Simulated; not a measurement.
# H_O in In2O3 (R-3c), charge −1, part 2 of 2

How does the lattice of In2O3 (R-3c) respond to H_O at charge −1, and which states lie at the filling edge? The model is a cell of 80 host atoms with 1 O taken out and 1 H put in.

Plane-wave PAW DFT, r2SCAN; relaxation and single points of a defect supercell at fixed charge in a uniform background.

So far: Set-up; Relaxing the atoms, r2SCAN.

## 2. Relaxing the atoms, r2SCAN (continued)

Level of this step: plane-wave PAW DFT, r2SCAN; relaxation of all atoms of a defect supercell at fixed charge in a uniform background; PAW set soft_1.

The steps of the relaxation:

```
step  energy less that of the first step (eV)  largest force component (eV/Å)
   1                                   0.0000                          1.5835
   2                                  -1.5134                          0.8718
   3                                  -1.7582                          0.3115
   4                                  -1.8206                          0.1708
   5                                  -1.8408                          0.0176
   6                                  -1.8408                          0.0176
```

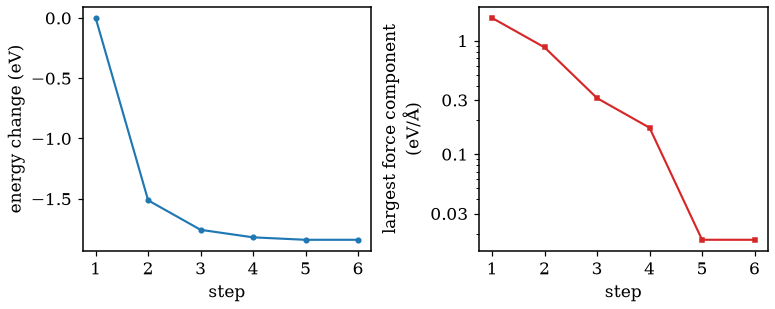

Energy and largest force along the relaxation.

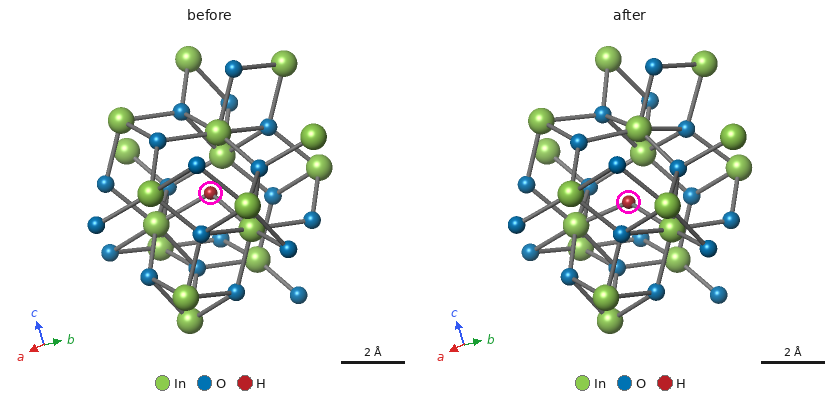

Before and after: the atoms that start within 5 Å of the centre. H55, which moves most, is ringed if it is among them.

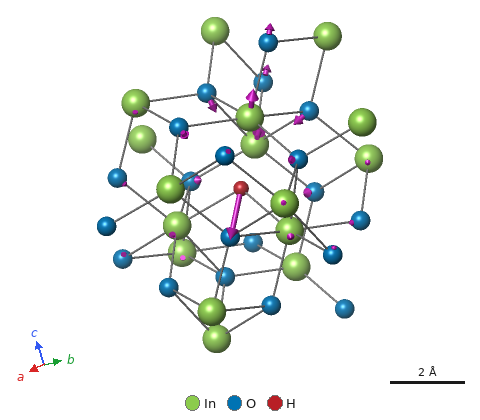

Displacements in the relaxation from the typed sites near the centre, exaggerated, the mean shift taken out; the longest in the cell stands for 0.31 Å.

The atoms that moved most (Å, from the sites as typed, ahead of the random displacement, the mean shift of all atoms taken out):

```csv
atom,dx,dy,dz,length
H55,0.156,0.264,0.004,0.307
In11,-0.053,-0.088,-0.091,0.137
In12,-0.050,-0.088,0.090,0.136
O37,0.081,0.037,0.014,0.090
O6,-0.009,0.087,-0.015,0.089
O9,-0.033,-0.068,0.006,0.076
O20,-0.042,-0.063,-0.007,0.076
O19,0.041,0.004,0.054,0.068
```

The largest force component ends at 0.0176 eV/Å, within the tolerance of 0.02 eV/Å. The energy fell by 1.84 eV, counted from the randomly displaced start.

Neighbours of H55 at the end:

| atom | distance (Å) |
| --- | --- |
| In53 | 2.016 |
| In74 | 2.019 |
| In12 | 2.623 |
| In11 | 2.628 |
| O59 | 2.922 |
| O50 | 2.926 |
| O38 | 2.966 |
| O18 | 2.967 |
| O6 | 3.011 |
| O37 | 3.013 |

## 3. Single point

Defect states can disperse in a cell of this size, so the energy is taken again at a 2×2×2 shifted mesh, on the relaxed structure. This run also reports how far each state near the gap is spread.

The sampling is now a 2×2×2 shifted mesh.

Input file qm1.point/input.yaml:

```yaml
crystal:
  checkpoint: "../qm1.relax.run"
  host: checkpoint
total_charge: -1
basis:
  ecutwfc: 500
  xc_grid: 2
hamiltonian:
  xc: r2scan
  pseudopotentials: { kind: paw, paw: { folder: soft_1 } }
kpoints:
  mp_grid: { grid: [2, 2, 2], shift: [0.5, 0.5, 0.5] }
scf:
  occupations: { method: fermi_dirac, width: 0.01 }
  max_iter: 100
output:
  forces: true
  eigenvalues: true
  charged_corrections:
    epsilon: [5.22, 5.22, 4.98]
    static_epsilon: [12.14, 12.14, 15.15]
    defect_position: [0.523294, 0.375, 0.726706]
  eigenstates: { localisation: true }
  populations: true
  band_densities: [{ bands: [v1, v1] }, { bands: [c1, c1] }]
  write_density: true
  write_potential: true
  volumetric_format: npy
checkpoint:
  read: "../qm1.relax.run"
  write: "../qm1.point.run"
  compress: false
  write_wavefunctions: false
  write_every: 100000
```

Launch:

```console
$ dft run input.yaml --threads 4 --pin off --max-ram 15073MiB --backend cpu --events-out ev --progress --plain --runs-dir out
```

Numbers of over 12 decimals in the logs are rounded to 6 here.

What it wrote:

```text
[...]
crystal.checkpoint: the structure is that of <dir>, a `relax` run, at its step 6: its result, under r2scan at a charge of -1 e; 80 atoms read, 0 with a starting moment; crystal.structure_sha256 for this input is
[...]
Crystal: 80 atoms, lattice volume = 1020.616 Å³
Basis set: ecut = 500 eV, 25859 PW (Γ), exchange–correlation on 180×180×180 points (8 copies of the dense FFT grid, shifted against one another)
Bands: 430, of which v1, the nominal top of the filled ones, is band 350 counted from 1 (349 counted from 0)
Symmetry: 1 space group operations
[...]
k-points: 4 of 8 (time reversal used)
[...]
SCF iter   8: F=-206327.682773 eV  HF=-206327.682773 eV  |F-HF|=1.48e-9  |Δ(HF+E_count)|=   4.54e-9  Δρ=1.13e-6  dr2=1.17e-8  dr2_τ=1.10e-9  ethr=1.43e-11  ⟨swp⟩=11.0  Hψ=10208  notcnv=0
SCF 1 converged in 8 iterations: F = -206327.682773 eV  dr2 = 1.17e-8
[...]
SCF converged after 8 iterations
Free energy (F): -206327.682773 eV
[...]
Internal energy: -206327.682773 eV  (E = F + TS)
E sigma→0 (E₀):  -206327.682773 eV
Fermi energy:    11.900544 eV
[...]
--- Forces (eV/Å), atoms counted from 1 ---
  atom   1  In    -0.00469660    -0.00304594    -0.05016978
  atom   2  In    -0.00125319    -0.00286583     0.03274833
  [... 3 atoms left out ...]
  atom   6  O      0.00847418    -0.00737281     0.01513735
  [... 4 atoms left out ...]
  atom  11  In     0.04197396     0.01894068     0.10269578
  atom  12  In     0.00271001     0.02416625    -0.09968169
  [... 5 atoms left out ...]
  atom  18  O      0.03227700    -0.01610218    -0.09046668
  atom  19  O     -0.03015207     0.02540443    -0.06701986
  [... 17 atoms left out ...]
  atom  37  O     -0.01929269    -0.00360151    -0.00346860
  atom  38  O     -0.02950117     0.01273247     0.08345184
  [... 14 atoms left out ...]
  atom  53  In    -0.05191964    -0.01241270     0.08651454
  [... 1 atom left out ...]
  atom  55  H     -0.00674464     0.00063541    -0.00267972
  [... 18 atoms left out ...]
  atom  74  In    -0.00158076    -0.04666234    -0.08827975
  [... 6 atoms left out ...]
  max |Σ_I F_I| component: 4.57e-4 eV/Å
[...]
F Makov-Payne    = n/a  (the rows are of the electrons' constant alone; dft place-levels tells what screens the charge)
[...]
--- Band table (eV) ---
[...]
[... further k-points left out ...]
--- Löwdin populations: 80 sites ---
  site symbol       q [e]
     0     In     11.7750
     1     In     11.7731
  [... 3 atoms left out ...]
     5      O      6.7853
  [... 4 atoms left out ...]
    10     In     11.8035
    11     In     11.8040
  [... 5 atoms left out ...]
    17      O      6.7850
    18      O      6.7911
  [... 17 atoms left out ...]
    36      O      6.7852
    37      O      6.7850
  [... 14 atoms left out ...]
    52     In     11.8590
  [... 1 atom left out ...]
    54      H      1.2266
  [... 18 atoms left out ...]
    73     In     11.8586
  [... 6 atoms left out ...]
  spilling = 0.003679 (of n_electrons = 700.000000)
--- Band densities, each state counted as filled ---
  window                                       electrons  max residual (eV)  cut levels
  bands: [v1, v1]                               2.000000             1.4e-9           0
  bands: [c1, c1]                               2.000000             8.1e-5           0
```

Run time: 3.6 min. Hardware: 4 threads of Arm Neoverse V2, shared host; peak memory 9.5 GiB.

Under r2SCAN at a 2×2×2 shifted mesh the largest force component on this structure is 0.10 eV/Å, so it isn't at rest in these settings.

States next to the filling edge at the first k-point, on the run's own zero (eigenstates.tsv). The participation number counts the atoms that a state is spread over, of 80; bands count from 0.

| spin | band | energy (eV) | occupation | participation | largest share on | share |
| --- | --- | --- | --- | --- | --- | --- |
| both | 344 | 8.358 | 2.00 | 42.0 | O58 | 0.04 |
| both | 345 | 8.366 | 2.00 | 40.7 | O25 | 0.05 |
| both | 346 | 8.390 | 2.00 | 34.4 | O69 | 0.06 |
| both | 347 | 8.393 | 2.00 | 44.7 | O40 | 0.04 |
| both | 348 | 8.408 | 2.00 | 36.3 | O10 | 0.05 |
| both | 349 | 10.780 | 2.00 | 78.1 | H55 | 0.02 |
| both | 350 | 12.414 | 0.00 | 71.8 | H55 | 0.03 |
| both | 351 | 12.937 | 0.00 | 17.5 | H55 | 0.13 |
| both | 352 | 13.227 | 0.00 | 28.1 | H55 | 0.08 |
| both | 353 | 13.726 | 0.00 | 50.8 | In11 | 0.05 |
| both | 354 | 13.814 | 0.00 | 58.4 | In3 | 0.03 |

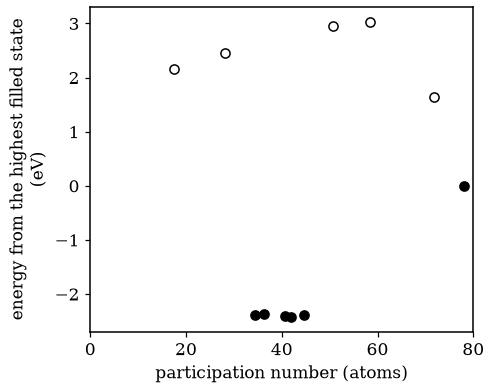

States next to the filling edge at the first k-point: energy against spread. Filled marks are occupied, open marks empty.

Under r2SCAN at the first k-point of a 2×2×2 shifted mesh, the highest filled state is spread over 78 of 80 atoms, and the lowest empty one, 1.63 eV above it, is spread over 72 of 80 atoms.

Valence electrons by atom (Löwdin), nearest atoms first, with the excess over far atoms of the same element, which can also hold differences between inequivalent host sites (the log counts sites from 0):

| atom | distance from the centre (Å) | electrons | excess |
| --- | --- | --- | --- |
| H55 | 0.31 | 1.227 | - |
| In53 | 2.16 | 11.859 | 0.083 |
| In74 | 2.16 | 11.859 | 0.083 |
| In12 | 2.39 | 11.804 | 0.028 |
| In11 | 2.39 | 11.803 | 0.028 |
| O6 | 2.74 | 6.785 | -0.005 |
| O37 | 2.74 | 6.785 | -0.005 |
| O18 | 2.89 | 6.785 | -0.006 |

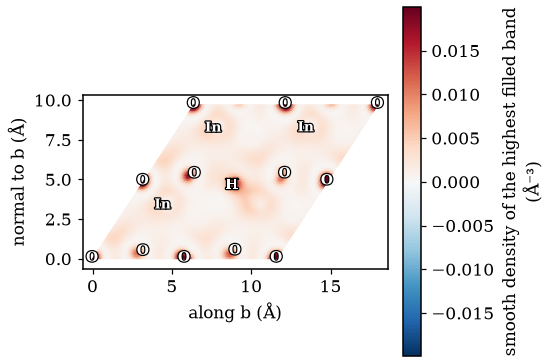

Smooth density of the highest filled band in the bc plane at fractional x = 0.523, through the centre, with atoms of O and In and H within 0.45 Å of it.

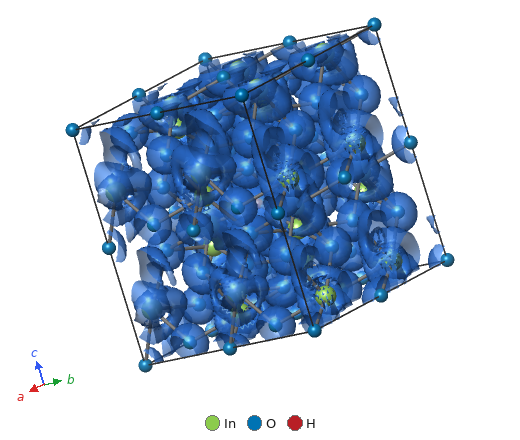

Surfaces of smooth density of the highest filled band = ±0.0026 Å⁻³, which hold about 50 % of the integral of its size. The two colours are the two signs. Bonds to atoms that aren't drawn are left out.

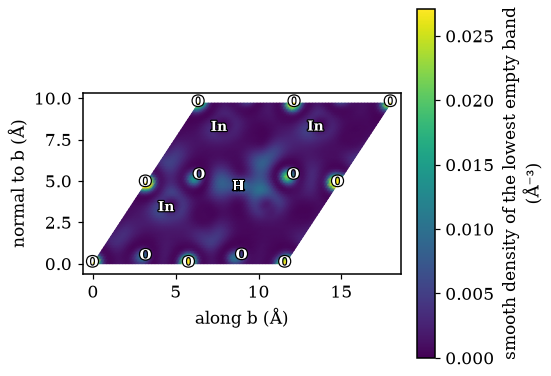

Smooth density of the lowest empty band in the bc plane at fractional x = 0.523, through the centre, with atoms of O and In and H within 0.45 Å of it.

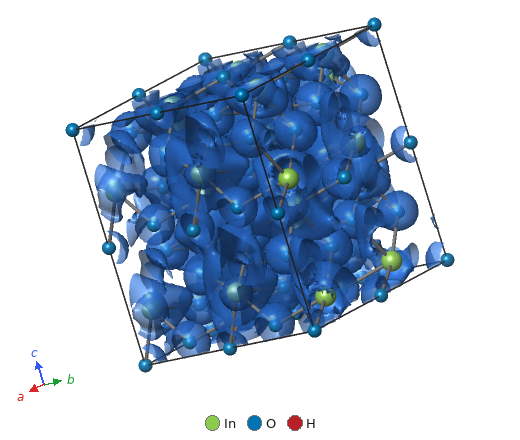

Surface of smooth density of the lowest empty band = 0.0017 Å⁻³, which holds about 70 % of the integral of its size. Bonds to atoms that aren't drawn are left out.

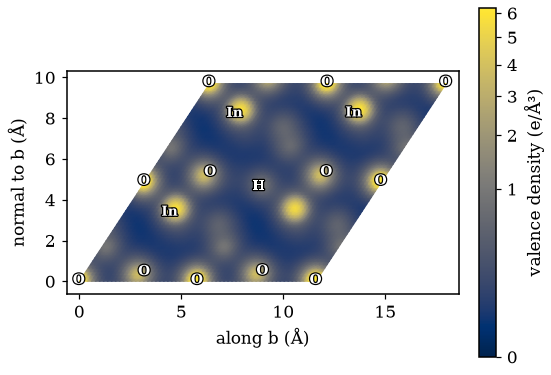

Valence density in the bc plane at fractional x = 0.523, through the centre, with atoms of O and In and H within 0.45 Å of it. It is the smooth field of the valence electrons, not physical close to the nuclei. The colour scale is stretched toward low values.

## 4. Results

```json
{"charge": "−1", "total moment": "none, the run has no spin polarisation", "energy gained in the first finished relaxation of this state as set up": "1.84 eV, from the randomly displaced start", "largest displacement from the ideal sites": "0.31 Å", "neighbours of H55": "In 2.02, In 2.02, In 2.62, In 2.63, O 2.92, O 2.93, O 2.97, O 2.97 Å", "move of H55 off its site": "0.31 Å", "highest filled state at the first k-point": "spread over 78 of 80 atoms", "lowest empty state at the first k-point": "1.63 eV above it, spread over 72 of 80 atoms"}
```

In words: At charge −1 the cell relaxes by 1.84 eV from its start (a figure that depends in part on that start) in its first finished relaxation; after the last one (r2SCAN) atoms stand up to 0.31 Å from the ideal sites; at the first k-point the highest filled state is spread over 78 of 80 atoms and the lowest empty one lies 1.63 eV above it. The energy fell by 1.841 eV from the randomly displaced start; against the sites as typed, H55 ends farthest off, by 0.31 Å, once the mean shift is taken out. Keep in mind: r2SCAN makes the gap too small and tends to spread out bound carriers; spin–orbit coupling, which can matter with heavy atoms, is left out; force components of up to 0.10 eV/Å remain in a run at the final settings.

[Logs are printed without paths, hosts, clocks, repeated set-up lines and the standing remarks that a program may print on its own settings, such as how far it seeks lower states.]

[Hosts, paths, dates, database ids (printed as entryN), source tags and the programs' standing remarks are cut or masked in the printed files.]

[A defect's name tells the site on which it was built; relaxed atoms can leave that site.]

[For some hosts the program warned that the k-mesh of the response run may be too coarse for force constants and the static dielectric constant; such warnings are not shown here.]
